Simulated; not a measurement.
# AlN (triplet): one geometry, many settings

Aim: run AlN (triplet) at one geometry under a spread of methods and options, and see what each costs and gives.

The runs use an electronic-structure code, Gaussian basis; the settings change from run to run.

15 further runs of the same task are left out: 5 that didn't finish, 10 set aside as unsound or not needed.

### Step 1. The system

The geometry is a PBE0/def2-TZVPD stationary point (not a proven minimum) of the parent state, kept for this charge and spin.

2 atoms, charge 0, spin multiplicity 3.

Atoms are counted from 1 here; the program's logs count them from 0.

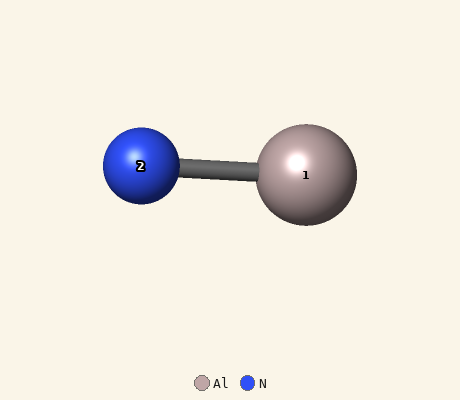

The structure; aluminium light grey, nitrogen blue; atoms are numbered from 1 in the order of the file.

### Step 2. NEVPT4(SD)(2,3)/6-31G*

Contents of in.yaml:

```yaml
crystal:
  periodic: [false, false, false]
  atoms:
    - {symbol: Al, position_ang: [0.000000, 0.000000, 0.000000]}
    - {symbol: N, position_ang: [0.000000, 0.000000, 1.772000]}
basis:
  gaussian: {orbitals: "6-31G*"}
magnetization: {spin_polarized: false, initial_magnetization: 2}
correlation: {method: fic_nevpt4_sd, electrons: valence, active_space: {window: {electrons: 2, orbitals: 3}}}
scf: {lower_state_search: light}
```

Run with:

```
dft run in.yaml --threads 1 --pin off --events-out ev --progress --plain --max-ram 2393MiB
```

What it wrote:

```text
Functional definition: HF
  name "HF"
  cite "Fock, Z. Phys. 61, 126 (1930) doi:10.1007/BF01340294"
  parent pbe
  exchange = exact_x
  correlation = 0
300 factors; integrals over basis functions are off by at most 9.3e-4 eV
mean field evaluation 1: about -8058.1049 eV, gradient 2.4e1 eV
mean field evaluation 2: about -8058.1177 eV, gradient 2.4e1 eV
mean field evaluation 4: about -8060.4368 eV, gradient 3.0e0 eV
mean field evaluation 8: about -8061.1963 eV, gradient 1.2e0 eV
mean field evaluation 16: about -8061.2652 eV, gradient 8.2e-3 eV
mean field evaluation 32: about -8061.7315 eV, gradient 4.9e-5 eV
mean field evaluation 64: about -8056.7317 eV, gradient 2.8e1 eV
mean field evaluation 96: about -8061.6606 eV, gradient 1.2e0 eV
mean field evaluation 128: about -8061.7263 eV, gradient 8.9e-1 eV
mean field evaluation 160: about -8060.6260 eV, gradient 6.7e0 eV
mean field evaluation 192: about -8061.2652 eV, gradient 5.7e-5 eV
mean field -8061.73145163 eV, -296.2631664095 hartree, gradient 2.1e-6 eV, S^2 2.000000; 12 other end points of the search recorded, 0 dependent functions left out
reference -8061.73145163 eV, -296.2631664095 hartree; 11, 9 occupied and 23, 25 virtual orbitals, 300 factors
state -8061.73145163 eV, -296.2631664095 hartree
state -8061.73145163 eV, -296.2631664095 hartree; corrected -8066.39522600 eV, -296.4345569566 hartree
WARN: 1 active orbitals are nearly empty or full. The corrections depend on them more than the energy does, and are more stable in an active space without them
Total energy: -8066.39522600 eV, -296.4345569566 hartree
```

Wall time 3.2 s (1 thread of Arm Neoverse N1, shared host).

From the report: 4 determinants; active occupations 1.00, 1.00, 0.00. The report marks this result as in doubt.

### Step 3. CCSDT(Q)/B on ROHF/STO-3G

Contents of in.yaml:

```yaml
crystal:
  periodic: [false, false, false]
  atoms:
    - {symbol: Al, position_ang: [0.000000, 0.000000, 0.000000]}
    - {symbol: N, position_ang: [0.000000, 0.000000, 1.772000]}
basis:
  gaussian: {orbitals: STO-3G}
magnetization: {spin_polarized: false, initial_magnetization: 2}
correlation: {method: ccsdt_q_b, electrons: outside_noble_gas}
accuracy: high
scf: {lower_state_search: full}
output: {forces: true}
```

Same command.

What it wrote, cut to the lines that bear on the results:

```text
Functional definition: HF
  name "HF"
  cite "Fock, Z. Phys. 61, 126 (1930) doi:10.1007/BF01340294"
  parent pbe
[...]
224 factors; integrals over basis functions are off by at most 1.3e-8 eV
[...]
mean field -7963.62861281 eV, -292.6579535795 hartree, gradient 1.1e-8 eV, S^2 2.000000; 17 other end points of the search recorded, 0 dependent functions left out
[...]
determinant -7963.62861281 eV, -292.6579535795 hartree, with singles and doubles -7964.97474052 eV, -292.7074228604 hartree
determinant -7962.87447827 eV, -292.6302396464 hartree, with singles and doubles -7964.71926947 eV, -292.6980344725 hartree
determinant -7957.36184357 eV, -292.4276540576 hartree, with singles and doubles -7960.89422092 eV, -292.5574665310 hartree
determinant -7963.62861281 eV, -292.6579535795 hartree, with singles and doubles -7964.97485376 eV, -292.7074270219 hartree
determinant -7962.87447827 eV, -292.6302396464 hartree, with singles and doubles -7964.71732165 eV, -292.6979628912 hartree
[...]
6 core orbitals not correlated: weight in the atoms' cores, before any rotation towards them, 1.000 or more for the frozen orbitals, at most 0.000 for the correlated occupied ones
reference -7963.62861281 eV, -292.6579535795 hartree; 5, 3 occupied and 3, 5 virtual orbitals, 224 factors
second order -0.81927361 eV of doubles, -0.03848971 eV of singles
cycle   1  -1.12988871 eV  change   -2.7e-1 eV  update   6.4e-2
[...]
cycle  31  -1.37827086 eV  change   2.0e-10 eV  update  7.1e-10
perturbative correction -0.00149829 eV, -0.0000550612 hartree
[...]
Total energy: -7965.00838196 eV, -292.7086591606 hartree
Atom 0 at     0.000000     0.000000     0.000000 Å, force    -0.000000    -0.000000    -4.235514 eV/Å
Atom 1 at     0.000000     0.000000     1.772000 Å, force     0.000000     0.000000     4.235514 eV/Å
Dipole moment:     0.000000    -0.000000    -0.391953 e Å
```

Wall time 8 s (1 thread of Arm Neoverse N1, shared host).

From the report: correlation -1.3798 eV; T1 0.018; largest double amplitude 0.07.

### Step 4. CCSD(T) on UHF/aug-cc-pVDZ

Contents of in.yaml:

```yaml
crystal:
  periodic: [false, false, false]
  atoms:
    - {symbol: Al, position_ang: [0.000000, 0.000000, 0.000000]}
    - {symbol: N, position_ang: [0.000000, 0.000000, 1.772000]}
basis:
  gaussian: {orbitals: aug-cc-pVDZ}
magnetization: {spin_polarized: true, initial_magnetization: 2}
correlation: {method: ccsd_t, electrons: outside_noble_gas, diis_vectors: 4}
output: {forces: true}
```

Same command.

What it wrote, cut to the lines that bear on the results:

```text
Functional definition: HF
  name "HF"
  cite "Fock, Z. Phys. 61, 126 (1930) doi:10.1007/BF01340294"
  parent pbe
[...]
503 factors; integrals over basis functions are off by at most 7.8e-4 eV
[...]
mean field -8062.49806345 eV, -296.2913388743 hartree, gradient 2.6e-6 eV, S^2 2.151899; 15 other end points of the search recorded, 0 dependent functions left out
determinant -8062.49806345 eV, -296.2913388743 hartree, with singles and doubles -8067.21880764 eV, -296.4648230234 hartree
determinant -8062.48211796 eV, -296.2907528885 hartree, with singles and doubles -8067.22227370 eV, -296.4649503990 hartree
determinant -8062.10741299 eV, -296.2769827346 hartree, with singles and doubles -8067.27260470 eV, -296.4668000290 hartree
determinant -8059.81127916 eV, -296.1926013730 hartree, with singles and doubles -8063.89310500 eV, -296.3426057056 hartree
[...]
determinant -8062.10741299 eV, -296.2769827346 hartree, with singles and doubles -8067.29070625 eV, -296.4674652488 hartree
6 core orbitals not correlated: weight in the atoms' cores, before any rotation towards them, 1.000 or more for the frozen orbitals, at most 0.000 for the correlated occupied ones
reference -8062.10741299 eV, -296.2769827346 hartree; 5, 3 occupied and 39, 41 virtual orbitals, 503 factors
second order -4.23695872 eV of doubles, -0.00000000 eV of singles
cycle   1  -5.18329391 eV  change   -6.4e-7 eV  update   5.6e-6
[...]
cycle  10  -5.18329361 eV  change    3.8e-8 eV  update   6.3e-7
perturbative correction -0.21273207 eV, -0.0078177594 hartree
[...]
Total energy: -8067.50343866 eV, -296.4752830206 hartree
Atom 0 at     0.000000     0.000000     0.000000 Å, force     0.000000    -0.000000    -1.677497 eV/Å
Atom 1 at     0.000000     0.000000     1.772000 Å, force    -0.000000    -0.000000     1.677497 eV/Å
Dipole moment:    -0.000003    -0.000000    -0.527565 e Å
```

It took 20 s on 1 thread of Arm Neoverse N1, shared host.

From the report: ⟨S²⟩ of the determinant 2.077 (pure triplet: 2.00); correlation -5.3960 eV; T1 0.063; largest double amplitude 0.07.

### Step 5. CCSD(T)/aug-cc-pVDZ

Changes to in.yaml since step 4:

```diff
@@ -8,3 +8,5 @@
 magnetization: {spin_polarized: true, initial_magnetization: 2}
-correlation: {method: ccsd_t, electrons: outside_noble_gas, diis_vectors: 4}
+hamiltonian: {xc: {name: r2SCAN}}
+correlation: {method: ccsd_t, electrons: all}
+scf: {lower_state_search: light}
 output: {forces: true}
```

Launched as before.

What it wrote, cut to the lines that bear on the results:

```text
Functional definition: r2SCAN
  name "r2SCAN"
  cite "Furness, Kaplan, Ning, Perdew & Sun, J. Phys. Chem. Lett. 11, 8208 (2020) doi:10.1021/acs.jpclett.0c02405"
  cite "Furness, Kaplan, Ning, Perdew & Sun, J. Phys. Chem. Lett. 11, 9248 (2020) doi:10.1021/acs.jpclett.0c03077"
  parent r2scan
[...]
503 factors; integrals over basis functions are off by at most 7.8e-4 eV
[...]
mean field -8081.49163201 eV, -296.9893396445 hartree, gradient 4.7e-6 eV, S^2 2.037724; 7 other end points of the search recorded, 0 dependent functions left out
reference -8061.45312362 eV, -296.2529380439 hartree; 11, 9 occupied and 39, 41 virtual orbitals, 503 factors
second order -5.51001113 eV of doubles, -0.27532120 eV of singles
cycle   1  -5.59670350 eV  change    1.9e-1 eV  update   1.1e-1
[...]
cycle  20  -5.96733394 eV  change   -7.8e-8 eV  update   1.2e-7
perturbative correction -0.30308445 eV, -0.0111381481 hartree
[...]
Total energy: -8067.72354202 eV, -296.4833716696 hartree
Atom 0 at     0.000000     0.000000     0.000000 Å, force     0.000000    -0.000000    -1.627383 eV/Å
Atom 1 at     0.000000     0.000000     1.772000 Å, force     0.000000    -0.000000     1.627383 eV/Å
Dipole moment:    -0.000000     0.000000    -0.532857 e Å
```

Wall time 50 s (1 thread of Arm Neoverse N1, shared host); peak memory 0.26 GiB.

From the report: ⟨S²⟩ of the determinant 2.038 (pure triplet: 2.00); correlation -6.2704 eV; T1 0.014; largest double amplitude 0.05. The orbitals are Kohn-Sham ones, so correlation energy and T1 don't compare with those on Hartree-Fock orbitals.

### Step 6. The runs in one table

Where basis and cores are those of an earlier UCCSDT(Q)/aug-cc-pVDZ run (-8067.5918 eV), and the state is the same kind, the miss against it is given. † marks a result that the program doubts.

```csv
level,correlated,functions,energy (eV),from UCCSDT(Q) (meV),time
"NEVPT4(SD)(2,3)/6-31G* †",valence,34,-8066.3952,,3.2 s
CCSDT(Q)/B on ROHF/STO-3G,outside noble gas,14,-7965.0084,,8 s
CCSD(T) on UHF/aug-cc-pVDZ,outside noble gas,50,-8067.5034,88.4,20 s
CCSD(T)/aug-cc-pVDZ (on r2SCAN orbitals),all,50,-8067.7235,,50 s
```

### Step 7. Outcome

| quantity | value |
| --- | --- |
| runs | 4 |
| quickest | NEVPT4(SD)(2,3)/6-31G* †, 3.2 s |
| slowest | CCSD(T)/aug-cc-pVDZ (on r2SCAN orbitals), 50 s |

In words: Total energies in different bases, with other cores or another treatment of relativity can't be set against each other. CCSD(T)/aug-cc-pVDZ (on r2SCAN orbitals) took 16 times as long as NEVPT4(SD)(2,3)/6-31G* †; the jobs differ in more than the method.
